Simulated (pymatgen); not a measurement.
# Ca₃Al₂N₄: X-ray and neutron lines compared

Ca₃Al₂N₄, monoclinic, space group C2/c (No. 15), a = 10.606 Å, b = 8.260 Å, c = 5.517 Å and β = 92.1°. The two patterns below are simulations from the same structure, for Co Kα radiation (1.7903 Å) and neutrons of 1.1545 Å (without magnetic scattering). The axis d doesn’t depend on the wavelength, so lines of the same planes stand at the same place.

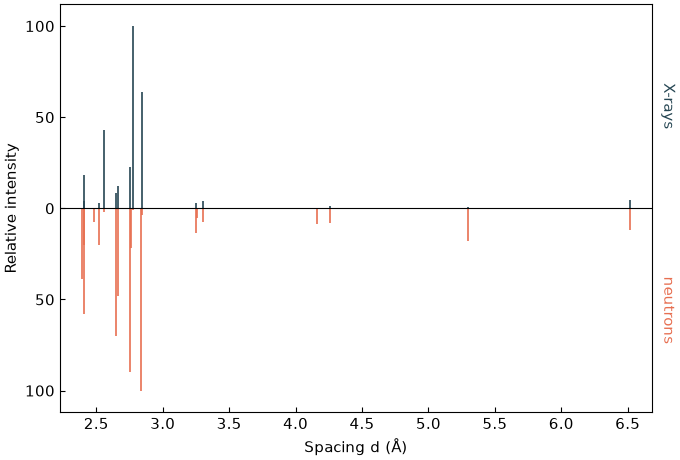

In the range that both cover, (221) (d = 2.777 Å) is the strongest line with X-rays and (221̄) (d = 2.833 Å) with neutrons. (002) goes from 23 % with X-rays to 90 % with neutrons. (221) goes from 100 % with X-rays to 1 % with neutrons. X-rays scatter from electrons, so Ca with 20 of them outweighs N with 7, and the atoms' scattering falls off towards small d. Neutrons scatter from nuclei, without such a fall-off, and with scattering lengths that have nothing to do with the number of electrons: 4.7 fm for Ca, 3.4 fm for Al and 9.4 fm for N. The X-ray pattern was computed with B factors of 0.7 to 1.1 Å², the neutron pattern with the atoms at rest. Both patterns are scaled to their strongest line in the range shown; lines under about 0.5 % are missing.

Wall times of the underlying runs (pymatgen, Ca3Al2N4), all on 1 thread of Arm Neoverse V1, shared host:

| run | wall time |
| --- | --- |
| X-ray powder pattern | 1.4 s |
| neutron powder pattern | 1.4 s |
